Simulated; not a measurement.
# SiH₃ (quartet): from Hartree-Fock to the top rungs, aug-cc-pVDZ, part 2 of 2

Gaussian basis; aug-cc-pVDZ, core rule «outside noble gas», up to 5 orbitals frozen.

## 8. CCSDT(Q) on UHF

File in.yaml:

```yaml
crystal:
  periodic: [false, false, false]
  atoms:
    - {symbol: Si, position_ang: [0.000000, 0.067650, -0.078712]}
    - {symbol: H, position_ang: [0.000000, -1.225497, -0.823444]}
    - {symbol: H, position_ang: [0.439321, -0.329762, 1.508342]}
    - {symbol: H, position_ang: [-0.439321, -0.329762, 1.508342]}
basis:
  gaussian: {orbitals: aug-cc-pVDZ}
magnetization: {spin_polarized: true, initial_magnetization: 3}
correlation: {method: ccsdt_q, electrons: outside_noble_gas}
```

Launch:

```console
dft run in.yaml --threads 1 --pin off --events-out ev --progress --plain --max-ram 4160MiB --backend cpu
```

The program printed (excerpt; [...] marks lines left out):

```text
Functional definition: HF
  name "HF"
  cite "Fock, Z. Phys. 61, 126 (1930) doi:10.1007/BF01340294"
  parent pbe
[...]
926 factors; integrals over basis functions are off by at most 1.6e-7 eV
[...]
mean field -7902.67485255 eV, -290.4179442058 hartree, gradient 2.9e-6 eV, S^2 3.756264; 10 other end points of the search recorded, 0 dependent functions left out
determinant -7902.67485255 eV, -290.4179442058 hartree, with singles and doubles -7905.90400704 eV, -290.5366134444 hartree
determinant -7901.60783912 eV, -290.3787321855 hartree, with singles and doubles -7904.64012360 eV, -290.4901665846 hartree
determinant -7901.35035633 eV, -290.3692698674 hartree, with singles and doubles -7904.56122214 eV, -290.4872670095 hartree
determinant -7900.73933955 eV, -290.3468154151 hartree, with singles and doubles -7903.83571199 eV, -290.4606050035 hartree
determinant -7900.02055783 eV, -290.3204006738 hartree, with singles and doubles -7903.04999995 eV, -290.4317306186 hartree
5 core orbitals not correlated: weight in the atoms' cores, before any rotation towards them, 1.000 or more for the frozen orbitals, at most 0.000 for the correlated occupied ones
reference -7902.67485255 eV, -290.4179442058 hartree; 5, 2 occupied and 44, 47 virtual orbitals, 926 factors
second order -2.50587389 eV of doubles, -0.00000000 eV of singles
cycle   1  -2.99942882 eV  change   -4.9e-1 eV  update   6.5e-2
[...]
cycle  20  -3.34041884 eV  change    1.9e-7 eV  update   3.2e-7
perturbative correction -0.00280270 eV, -0.0001029975 hartree
Total energy: -7906.01807409 eV, -290.5408053313 hartree
```

Wall time 23 s (1 thread of AMD EPYC 7R13, shared host); peak memory 0.35 GiB.

From the report: ⟨S²⟩ of the determinant 3.756 (pure quartet: 3.75); correlation -3.3432 eV; T1 0.033; largest double amplitude 0.03.

## 9. CCSDTQ on ROHF

Edit in.yaml of step 8 so:

```diff
@@ -9,3 +9,3 @@
   gaussian: {orbitals: aug-cc-pVDZ}
-magnetization: {spin_polarized: true, initial_magnetization: 3}
-correlation: {method: ccsdt_q, electrons: outside_noble_gas}
+magnetization: {spin_polarized: false, initial_magnetization: 3}
+correlation: {method: ccsdtq, electrons: outside_noble_gas}
```

Launch:

```console
dft run in.yaml --threads 2 --pin off --events-out ev --progress --plain --max-ram 49920MiB --backend cuda --devices 0, --max-vram 37GiB
```

The program printed (excerpt; [...] marks lines left out):

```text
Functional definition: HF
  name "HF"
  cite "Fock, Z. Phys. 61, 126 (1930) doi:10.1007/BF01340294"
  parent pbe
[...]
926 factors; integrals over basis functions are off by at most 1.6e-7 eV
[...]
mean field -7902.61692253 eV, -290.4158153169 hartree, gradient 4.0e-6 eV, S^2 3.750000; 9 other end points of the search recorded, 0 dependent functions left out
[...]
determinant -7902.61692253 eV, -290.4158153169 hartree, with singles and doubles -7905.90591421 eV, -290.5366835319 hartree
determinant -7901.51745612 eV, -290.3754106715 hartree, with singles and doubles -7904.64205137 eV, -290.4902374291 hartree
determinant -7901.25228960 eV, -290.3656659817 hartree, with singles and doubles -7904.55253225 eV, -290.4869476621 hartree
determinant -7899.97446374 eV, -290.3187067474 hartree, with singles and doubles -7903.04676602 eV, -290.4316117739 hartree
5 core orbitals not correlated: weight in the atoms' cores, before any rotation towards them, 1.000 or more for the frozen orbitals, at most 0.000 for the correlated occupied ones
reference -7902.61692253 eV, -290.4158153169 hartree; 5, 2 occupied and 44, 47 virtual orbitals, 926 factors
second order -2.53248552 eV of doubles, -0.03659106 eV of singles
cycle   1  -3.06270514 eV  change   -4.9e-1 eV  update   6.5e-2
[...]
cycle  21  -3.40120262 eV  change    2.4e-7 eV  update   3.0e-7
Total energy: -7906.01812515 eV, -290.5408072078 hartree
```

Wall time 42 s (1 × H100 (card shared with other runs) with 2 threads of AMD EPYC 7R13, shared host); peak host memory 0.87 GiB.

From the report: correlation -3.4012 eV; T1 0.036; largest double amplitude 0.03.

## 10. CASSCF and MRCISD+Q, 7 electrons in 7 orbitals

Edit in.yaml of step 9 so:

```diff
@@ -10,2 +10,2 @@
 magnetization: {spin_polarized: false, initial_magnetization: 3}
-correlation: {method: ccsdtq, electrons: outside_noble_gas}
+correlation: {method: fic_mrcisd_q, electrons: outside_noble_gas, active_space: {window: {electrons: 7, orbitals: 7}, shells: [{species: H, l: s, shell: 1}, {species: Si, l: s, shell: 3}, {species: Si, l: p, shell: 3}]}}
```

Launch:

```console
dft run in.yaml --threads 1 --pin off --events-out ev --progress --plain --max-ram 4160MiB --backend cpu
```

The program printed (excerpt; [...] marks lines left out):

```text
Functional definition: HF
  name "HF"
  cite "Fock, Z. Phys. 61, 126 (1930) doi:10.1007/BF01340294"
  parent pbe
[...]
926 factors; integrals over basis functions are off by at most 1.6e-7 eV
[...]
mean field -7902.61692253 eV, -290.4158153170 hartree, gradient 4.0e-6 eV, S^2 3.750000; 6 other end points of the search recorded, 0 dependent functions left out
reference -7902.61692253 eV, -290.4158153170 hartree; 10, 7 occupied and 44, 47 virtual orbitals, 926 factors
state -7903.62127640 eV, -290.4527246409 hartree
contracted CI cycle   1: correlation 0.00000000 eV, 0.0000000000 hartree, residual 1.09e1 eV
contracted CI cycle   2: correlation -2.11774488 eV, -0.0778256890 hartree, residual 2.39e0 eV
contracted CI cycle   3: correlation -2.22323573 eV, -0.0817024060 hartree, residual 6.12e-1 eV
contracted CI cycle   4: correlation -2.23130844 eV, -0.0819990727 hartree, residual 1.99e-1 eV
contracted CI cycle   5: correlation -2.23227892 eV, -0.0820347373 hartree, residual 7.56e-2 eV
contracted CI cycle   6: correlation -2.23242519 eV, -0.0820401124 hartree, residual 2.89e-2 eV
contracted CI cycle   7: correlation -2.23244595 eV, -0.0820408755 hartree, residual 1.11e-2 eV
contracted CI cycle   8: correlation -2.23244869 eV, -0.0820409762 hartree, residual 4.06e-3 eV
contracted CI cycle   9: correlation -2.23244906 eV, -0.0820409897 hartree, residual 1.49e-3 eV
contracted CI cycle  10: correlation -2.23244911 eV, -0.0820409915 hartree, residual 5.17e-4 eV
state -7903.62127640 eV, -290.4527246409 hartree; corrected -7905.98004384 eV, -290.5394077455 hartree
Total energy: -7905.98004384 eV, -290.5394077455 hartree
Checks for a lower state left out: starts, orbital_swaps
```

It took 2.1 s on 1 thread of AMD EPYC 7R13, shared host.

From the report: 220 determinants; active occupations 1.98, 1.97, 1.00, 1.00, 1.00, 0.03, 0.03.

## 11. CASSCF and NEVPT2, 7 electrons in 7 orbitals

File in.yaml:

```yaml
crystal:
  periodic: [false, false, false]
  atoms:
    - {symbol: Si, position_ang: [0.000000, 0.067650, -0.078712]}
    - {symbol: H, position_ang: [0.000000, -1.225497, -0.823444]}
    - {symbol: H, position_ang: [0.439321, -0.329762, 1.508342]}
    - {symbol: H, position_ang: [-0.439321, -0.329762, 1.508342]}
basis:
  gaussian: {orbitals: aug-cc-pVDZ}
magnetization: {spin_polarized: false, initial_magnetization: 3}
correlation: {method: sc_nevpt2, electrons: outside_noble_gas, active_space: {window: {electrons: 7, orbitals: 7}, shells: [{species: H, l: s, shell: 1}, {species: Si, l: s, shell: 3}, {species: Si, l: p, shell: 3}]}}
```

The command is unchanged.

The program printed:

```text
Functional definition: HF
  name "HF"
  cite "Fock, Z. Phys. 61, 126 (1930) doi:10.1007/BF01340294"
  parent pbe
  exchange = exact_x
  correlation = 0
926 factors; integrals over basis functions are off by at most 1.6e-7 eV
mean field evaluation 1: about -7901.1410 eV, gradient 9.5e0 eV
mean field evaluation 2: about -7901.1413 eV, gradient 9.5e0 eV
mean field evaluation 4: about -7902.4980 eV, gradient 1.6e0 eV
mean field evaluation 8: about -7902.6157 eV, gradient 1.3e-1 eV
mean field evaluation 16: about -7902.6132 eV, gradient 3.9e-1 eV
mean field evaluation 32: about -7901.5175 eV, gradient 2.0e-3 eV
mean field -7902.61692253 eV, -290.4158153170 hartree, gradient 4.0e-6 eV, S^2 3.750000; 6 other end points of the search recorded, 0 dependent functions left out
reference -7902.61692253 eV, -290.4158153170 hartree; 10, 7 occupied and 44, 47 virtual orbitals, 926 factors
state -7903.62127640 eV, -290.4527246409 hartree
state -7903.62127640 eV, -290.4527246409 hartree; corrected -7905.24412733 eV, -290.5123633125 hartree
Total energy: -7905.24412733 eV, -290.5123633125 hartree
Checks for a lower state left out: starts, orbital_swaps
```

Run time: 1.5 s. Hardware: 1 thread of AMD EPYC 7R13, shared host.

From the report: 220 determinants; active occupations 1.98, 1.97, 1.00, 1.00, 1.00, 0.03, 0.03.

## 12. Natural occupations

Natural occupations of the CASSCF valence state about the gap (report; correlated orbitals 1 to 7): 1.977, 1.968, 1.002, 1.001, 0.998, 0.027, 0.026. The count of effectively unpaired electrons, Σ n²(2 − n)², is 3.01; a single determinant of this spin has 3.

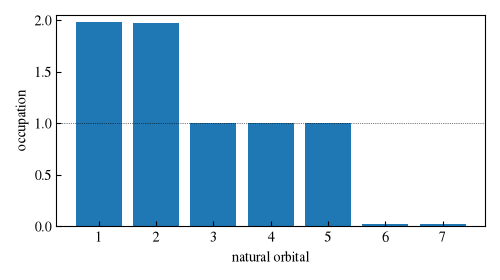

Natural occupations of the CASSCF valence state.

## 13. All levels against the top one

The yardstick is RCCSDTQ, where the cluster series has nearly closed. Rows without a time are mean-field rows or come out of runs for another level: lower rungs of the coupled-cluster runs, CASSCF and MRCISD of the multireference runs, or the Hartree-Fock search.

Differences are taken before rounding.

```
          method  energy from the lowest ROHF (kcal/mol)  from RCCSDTQ (kcal/mol)        time
             ROHF                                   0.00                   +78.43            
             UHF                                  -1.34                   +77.10            
            RMP2                                 -59.24                   +19.19            
            UMP2                                 -59.12                   +19.31            
            CISD                                 -73.36                    +5.07       3.1 s
           RCCSD                                 -75.81                    +2.63            
           UCCSD                                 -75.82                    +2.61            
        RCCSD(T)                                 -77.78                    +0.65       2.5 s
        UCCSD(T)                                 -77.78                    +0.65         3 s
         BCCD(T)                                 -77.79                    +0.64       3.2 s
          RCCSDT                                 -78.36                    +0.07            
          UCCSDT                                 -78.37                    +0.07            
       RCCSDT(Q)                                 -78.42                    +0.01        25 s
       UCCSDT(Q)                                 -78.43                     0.00        23 s
         RCCSDTQ                                 -78.43                        0  42 s (GPU)
  CASSCF valence                                 -23.16                   +55.27            
  NEVPT2 valence                                 -60.59                   +17.85       1.5 s
  MRCISD valence                                 -74.64                    +3.79            
MRCISD+Q valence                                 -77.56                    +0.88       2.1 s
```

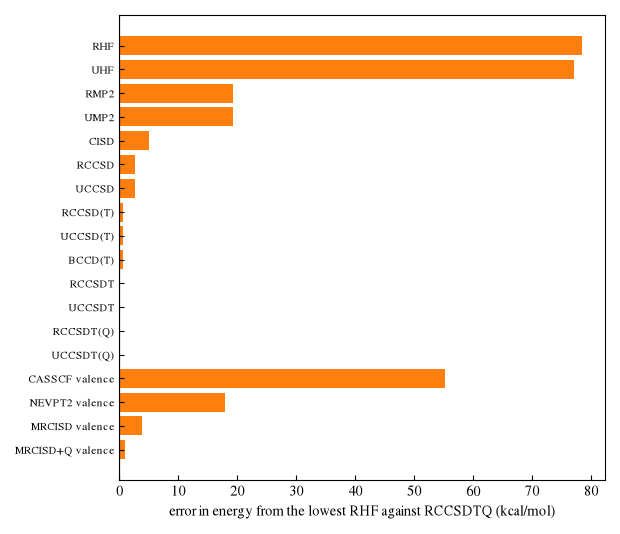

How far each level lands from RCCSDTQ.

Some runs used a GPU and others CPU threads alone; cost is compared among the CPU runs only.

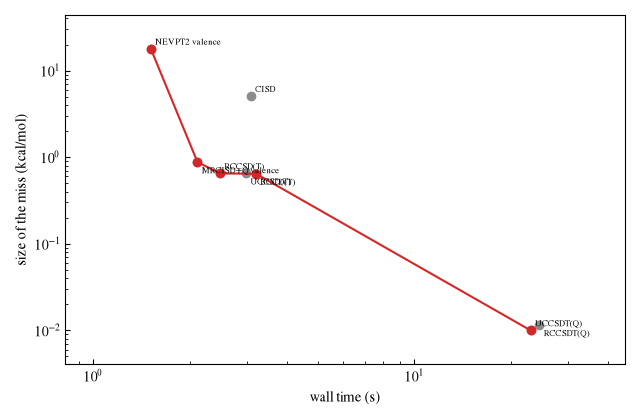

Accuracy for the time spent; red marks the levels that beat every quicker one drawn. Misses under 0.01 kcal/mol are drawn at that value. Times are from a shared host.

## 14. Results

The summary covers parts 1 to 2.

| quantity | value |
| --- | --- |
| RCCSDTQ from the ROHF energy | -3.4012 eV |
| RMP2 from RCCSDTQ | +19.19 kcal/mol |
| UMP2 from RCCSDTQ | +19.31 kcal/mol |
| RCCSD from RCCSDTQ | +2.63 kcal/mol |
| RCCSD(T) from RCCSDTQ | +0.65 kcal/mol |
| UCCSD(T) from RCCSDTQ | +0.65 kcal/mol |
| RCCSDT(Q) from RCCSDTQ | +0.01 kcal/mol |
| UCCSDT(Q) from RCCSDTQ | 0.00 kcal/mol |
| NEVPT2 valence from RCCSDTQ | +17.85 kcal/mol |
| MRCISD+Q valence from RCCSDTQ | +0.88 kcal/mol |
| levels within 1 kcal/mol (43 meV) | RCCSD(T), UCCSD(T), BCCD(T), RCCSDT, UCCSDT, RCCSDT(Q), UCCSDT(Q), MRCISD+Q valence |
| T1 diagnostic | 0.033 |
| effectively unpaired electrons | 3.01 |

What this shows: RCCSD(T) misses by +0.65 kcal/mol, 0.8 % of the correlation energy. One determinant dominates. Of the multireference levels listed MRCISD+Q valence comes nearest in total energy (+0.88 kcal/mol), which doesn't show that its space is the better one. These misses are within one basis, not against nature; the frozen cores of restricted and unrestricted runs differ, which can shift their rows.

With open shells the CI space here admits some higher excitations, so it is larger than plain CISD.

For cost: UCCSDT(Q) gets within 0.00 kcal/mol in 23 s; the quickest level in the cost chart, NEVPT2 valence, takes 1.5 s and misses by 17.85 kcal/mol.
